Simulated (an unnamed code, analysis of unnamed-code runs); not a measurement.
# Charge state 0 of V_S (site 2) in SrAl2S4 (Cccm), part 2 of 2

How does the lattice of SrAl2S4 (Cccm) respond to V_S (site 2) at charge 0, and which states lie at the filling edge? The model is a cell of 56 host atoms with 1 S taken out.

unnamed code; plane-wave PAW DFT, LDA; relaxation and single points of a defect supercell.

So far: Starting point; Geometry, LDA.

### 3. Single point on the relaxed structure

Level of this step: plane-wave PAW DFT, LDA; single point of a neutral defect supercell on the structure relaxed with LDA (unnamed code).

This run also reports how far each state near the gap is spread.

Contents of q0.point/input.yaml:

```yaml
crystal:
  checkpoint: "../q0.relax_smeared.run"
  host: checkpoint
basis:
  ecutwfc: 420
  xc_grid: 2
hamiltonian:
  xc: lda
kpoints:
  mp_grid: { grid: [1, 1, 1] }
scf:
  occupations: { method: fermi_dirac, width: 0.01 }
  max_iter: 80
output:
  forces: true
  eigenvalues: true
  charged_corrections:
    epsilon: [5.15, 4.65, 4.64]
    static_epsilon: [9.32, 8.46, 7.92]
    defect_position: [0.416698, 0.416698, 0.833302]
  eigenstates: { localisation: true }
  populations: true
  band_densities: [{ bands: [v1, v1] }, { bands: [c1, c1] }]
  write_density: true
  write_potential: true
  volumetric_format: npy
checkpoint:
  write: "../q0.point.run"
  compress: false
  write_wavefunctions: false
  write_every: 100000
```

Started as:

```bash
> dft run input.yaml --threads 4 --pin off --max-ram 7536MiB --backend cpu --events-out ev --progress --plain --runs-dir out
```

Numbers of over 12 decimals in the logs are rounded to 6 here.

What it wrote:

```text
[...]
crystal.checkpoint: the structure is that of <dir>, a `relax` run, at its step 7: its result, under lda at a charge of 0 e; 55 atoms read, 0 with a starting moment; no density is read with it (checkpoint.read); crystal.structure_sha256 for this input is
[...]
Crystal: 55 atoms, lattice volume = 1231.719 Å³
Basis set: ecut = 420 eV, 24079 PW (Γ), exchange–correlation on 200×160×160 points (8 copies of the dense FFT grid, shifted against one another)
Bands: 212, of which v1, the nominal top of the filled ones, is band 157 counted from 1 (156 counted from 0)
Symmetry: 1 space group operations
[...]
k-points: 1
[...]
SCF iter   1: F=—  HF=-62796.564056 eV  |F-HF|=—  |Δ(HF+E_count)|=         —  Δρ=5.21e-3  dr2=3.43e-1  ethr=1.77e-3  ⟨swp⟩=9.0  Hψ=1136  notcnv=0  defer=31
[...]
SCF iter   8: F=-62796.456645 eV  HF=-62796.456645 eV  |F-HF|=1.91e-9  |Δ(HF+E_count)|=   1.29e-7  Δρ=1.04e-6  dr2=2.55e-8  ethr=3.18e-11  ⟨swp⟩=20.0  Hψ=2224  notcnv=0
SCF 1 converged in 8 iterations: F = -62796.456645 eV  dr2 = 2.55e-8
[...]
SCF converged after 8 iterations
Free energy (F): -62796.456645 eV
[...]
Internal energy: -62796.456645 eV  (E = F + TS)
E sigma→0 (E₀):  -62796.456645 eV
Fermi energy:    6.757357 eV
[...]
--- Forces (eV/Å), atoms counted from 1 ---
  atom   1  Sr    -0.00025564     0.00001920    -0.00156354
  atom   2  Sr    -0.00048892     0.00121942    -0.00093510
  [... 3 atoms left out ...]
  atom   6  Sr    -0.00075834     0.00249529     0.00032644
  [... 1 atom left out ...]
  atom   8  Sr     0.00144786    -0.00365919    -0.00014423
  [... 3 atoms left out ...]
  atom  12  Al    -0.00193511     0.00232541    -0.00168087
  [... 1 atom left out ...]
  atom  14  Al     0.00205038    -0.00171996    -0.00154609
  [... 6 atoms left out ...]
  atom  21  Al     0.00029239    -0.00013031     0.00081037
  [... 6 atoms left out ...]
  atom  28  S      0.00005014    -0.00164843     0.00050426
  [... 1 atom left out ...]
  atom  30  S      0.00015119     0.00138430     0.00035506
  [... 17 atoms left out ...]
  atom  48  S      0.00011816    -0.00049239     0.00314148
  atom  49  S      0.00025029    -0.00045129    -0.00042304
  [... 2 atoms left out ...]
  atom  52  S      0.00000254     0.00005973    -0.00068121
  [... 3 atoms left out ...]
  max |Σ_I F_I| component: 5.90e-5 eV/Å
--- Band table (eV) ---
[...]
--- Löwdin populations: 55 sites ---
  site symbol       q [e]
     0     Sr      8.3196
     1     Sr      8.3214
  [... 3 atoms left out ...]
     5     Sr      8.3140
  [... 1 atom left out ...]
     7     Sr      8.3140
  [... 3 atoms left out ...]
    11     Al      2.7457
  [... 1 atom left out ...]
    13     Al      2.7458
  [... 6 atoms left out ...]
    20     Al      2.4621
  [... 6 atoms left out ...]
    27      S      6.5675
  [... 1 atom left out ...]
    29      S      6.5675
  [... 17 atoms left out ...]
    47      S      6.5932
    48      S      6.5670
  [... 2 atoms left out ...]
    51      S      6.5669
  [... 3 atoms left out ...]
  spilling = 0.012796 (of n_electrons = 314.000000)
--- Band densities, each state counted as filled ---
  window                                       electrons  max residual (eV)  cut levels
  bands: [v1, v1]                               2.000000             3.0e-9           0
  bands: [c1, c1]                               2.000000             1.5e-4           0
```

Run time: 5.9 s. Hardware: 4 threads of Intel Xeon 6975P-C (Granite Rapids), shared host; peak memory 1.2 GiB; 21 s of CPU time.

States next to the filling edge at the first k-point, on the run's own zero (eigenstates.tsv). The participation number counts the atoms that a state is spread over, of 55; bands count from 0.

| spin | band | energy (eV) | occupation | participation | largest share on | share |
| --- | --- | --- | --- | --- | --- | --- |
| both | 151 | 4.286 | 2.00 | 16.0 | S54 | 0.12 |
| both | 152 | 4.313 | 2.00 | 29.2 | S54 | 0.09 |
| both | 153 | 4.411 | 2.00 | 19.2 | S41 | 0.07 |
| both | 154 | 4.471 | 2.00 | 22.6 | S36 | 0.06 |
| both | 155 | 4.497 | 2.00 | 20.4 | S48 | 0.09 |
| both | 156 | 5.388 | 2.00 | 6.2 | Al12 | 0.24 |
| both | 157 | 8.128 | 0.00 | 10.2 | Al12 | 0.20 |
| both | 158 | 8.153 | 0.00 | 39.2 | Sr1 | 0.05 |
| both | 159 | 8.367 | 0.00 | 47.6 | Sr6 | 0.04 |
| both | 160 | 8.421 | 0.00 | 47.7 | Sr8 | 0.04 |
| both | 161 | 8.575 | 0.00 | 15.2 | Al12 | 0.15 |

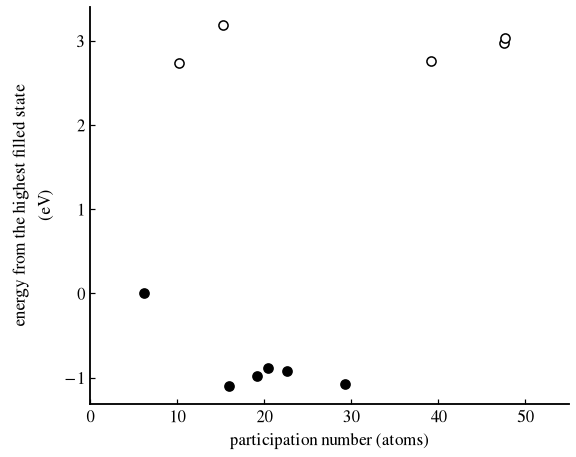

States next to the filling edge at the first k-point: energy against spread. Filled marks are occupied, open marks empty.

Under LDA at the zone centre alone, the highest filled state is spread over 6 of 55 atoms, and the lowest empty one, 2.74 eV above it, is spread over 10 of 55 atoms.

Löwdin populations of the atoms near the centre, and their excess over far atoms of the same element, which can also hold differences between inequivalent host sites (the log counts sites from 0):

| atom | distance from the centre (Å) | electrons | excess |
| --- | --- | --- | --- |
| Al14 | 2.09 | 2.746 | 0.281 |
| Al12 | 2.09 | 2.746 | 0.281 |
| Sr6 | 3.12 | 8.314 | -0.006 |
| Sr8 | 3.14 | 8.314 | -0.006 |
| S49 | 3.37 | 6.567 | 0.006 |
| S52 | 3.38 | 6.567 | 0.006 |
| S48 | 3.53 | 6.593 | 0.032 |
| S30 | 3.63 | 6.567 | 0.007 |

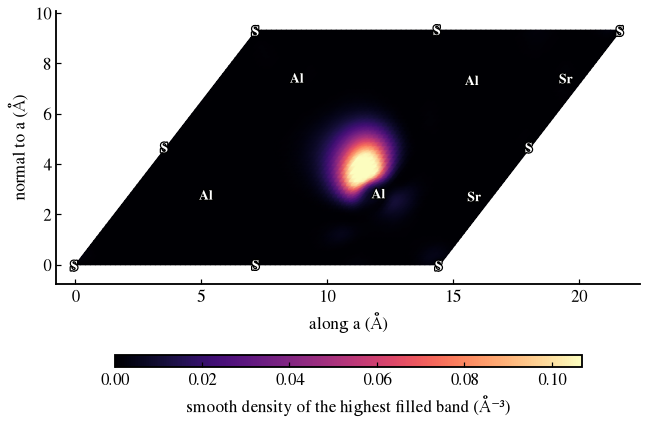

Smooth density of the highest filled band in the ac plane at fractional y = 0.417, through the centre, with atoms of Sr and Al and S within 0.45 Å of it.

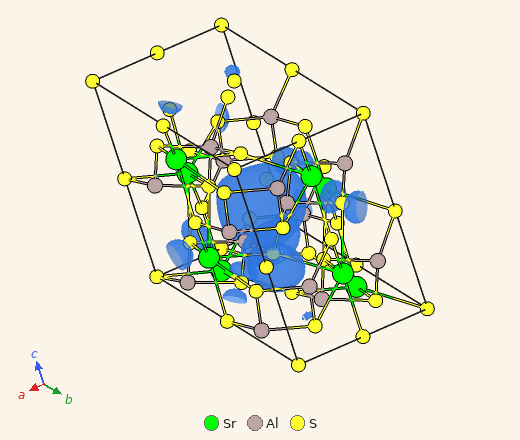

Surface of smooth density of the highest filled band = 0.0097 Å⁻³, which holds about 70 % of the integral of its size. Bonds to atoms that aren't drawn are left out.

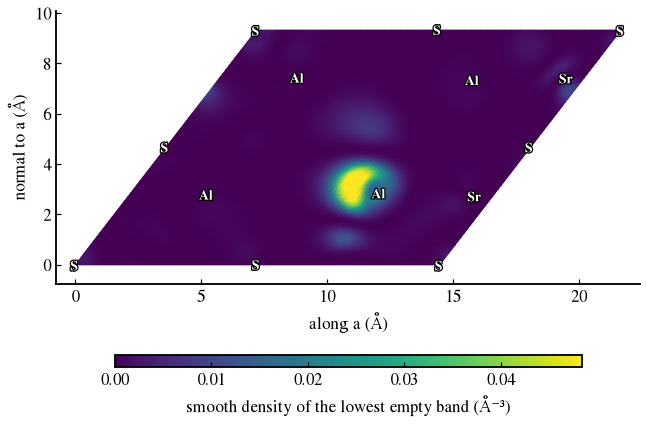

Smooth density of the lowest empty band in the ac plane at fractional y = 0.417, through the centre, with atoms of Sr and Al and S within 0.45 Å of it.

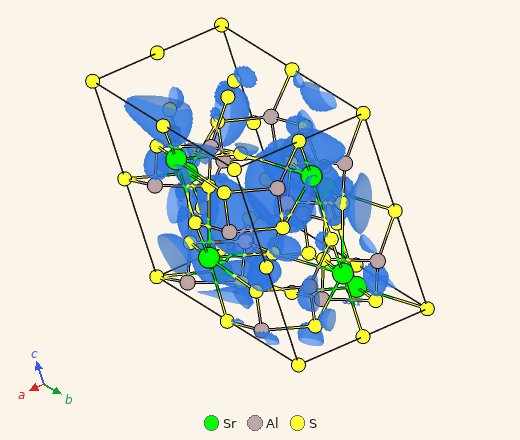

Surface of smooth density of the lowest empty band = 0.0042 Å⁻³, which holds about 70 % of the integral of its size. Bonds to atoms that aren't drawn are left out.

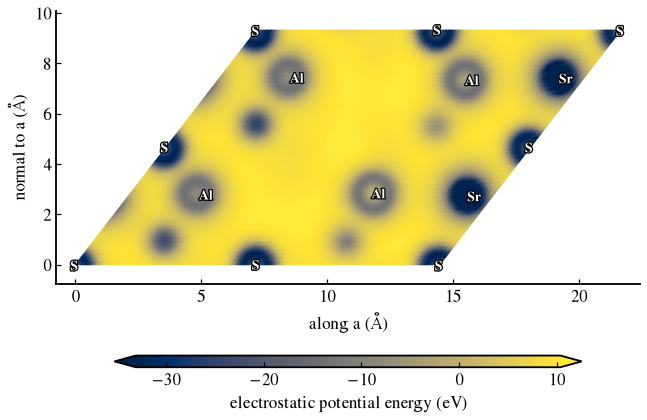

Electrostatic potential energy in the ac plane at fractional y = 0.417, through the centre, with atoms of Sr and Al and S within 0.45 Å of it. With pseudopotentials it is smooth inside the atoms' cores, unlike the true potential.

From the caveats of place-levels on the LDA run of this state at the zone centre alone, each cut to its opening words:

- charge 0: its only k-point is the zone centre, where a defect's energies can be off by tenths of an eV or more
- charge 0: its displacements don't fall off away from the defect: farther atoms stand 0.019 Å off the host's places

### 4. Results

| Quantity | Value |
| --- | --- |
| charge | 0 |
| total moment | none, the run has no spin polarisation |
| energy gained in the first finished relaxation of this state as set up | 2.05 eV, from the randomly displaced start |
| largest displacement from the ideal sites | 0.18 Å |
| atoms nearest to the centre | Al 2.09, Al 2.09, Sr 3.12, Sr 3.14, S 3.37, S 3.38 Å |
| highest filled state at the first k-point | spread over 6 of 55 atoms |
| lowest empty state at the first k-point | 2.74 eV above it, spread over 10 of 55 atoms |

**Reading.** At charge 0 the cell relaxes by 2.05 eV from its start (a figure that depends in part on that start) in its first finished relaxation; after the last one (LDA) atoms stand up to 0.18 Å from the ideal sites; at the first k-point the highest filled state is spread over 6 of 55 atoms and the lowest empty one lies 2.74 eV above it. place-levels (LDA) holds charge 0 at 0 μB, and puts (+1/0) at 0.86 eV above the valence top, with a gap of 3.60 eV. The energy fell by 2.052 eV from the randomly displaced start; against the sites as typed, Al12 ends farthest off, by 0.18 Å, once the mean shift is taken out. What this leaves open: sampling at the zone centre alone can move energies of charged and open-shell states by tenths of an eV or more in cells of this size; LDA makes the gap too small and tends to spread out bound carriers.

[Logs are printed without paths, hosts, clocks, repeated set-up lines and the standing remarks that a program may print on its own settings, such as how far it seeks lower states.]

[Hosts, paths, dates, database ids (printed as entryN), source tags and the programs' standing remarks are cut or masked in the printed files.]

[A defect's name tells the site on which it was built; relaxed atoms can leave that site.]

[For some hosts the program warned that the k-mesh of the response run may be too coarse for force constants and the static dielectric constant; such warnings are not shown here.]
